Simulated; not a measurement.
# FeGe seen along its three axes

FeGe in the hexagonal space group P6/mmm, with a = 4.863 Å and c = 3.911 Å. This is the relaxed structure, by LDA.

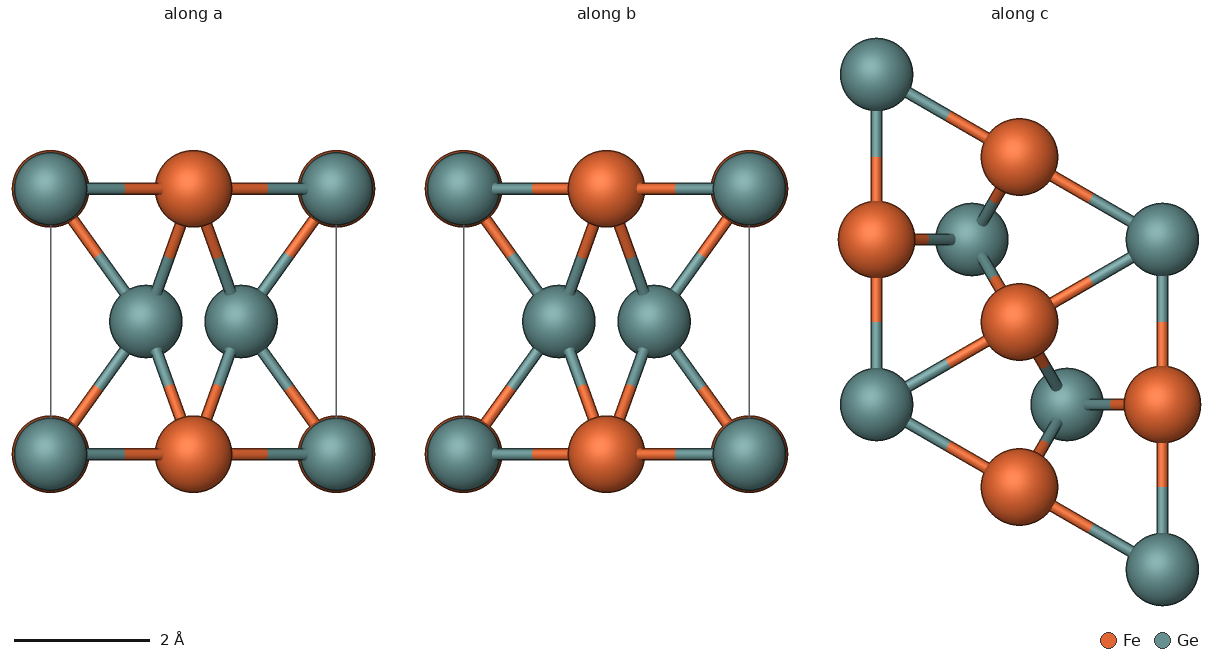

Down c the outline of the cell is a rhombus with angles of 60° and 120°, 4.86 Å on a side. The other two views show the cell's height c = 3.91 Å.

Atoms that lie behind one another merge in such a view: the 20 balls drawn show at 8 places down a, 8 places down b and 11 places down c.

Cost of the run (cell relaxation, LDA, spin-polarised, FeGe, 6 atoms, k-mesh 9×9×8, cutoff 420 eV): 47 s of wall time on 8 threads of Arm Neoverse V2, shared host.
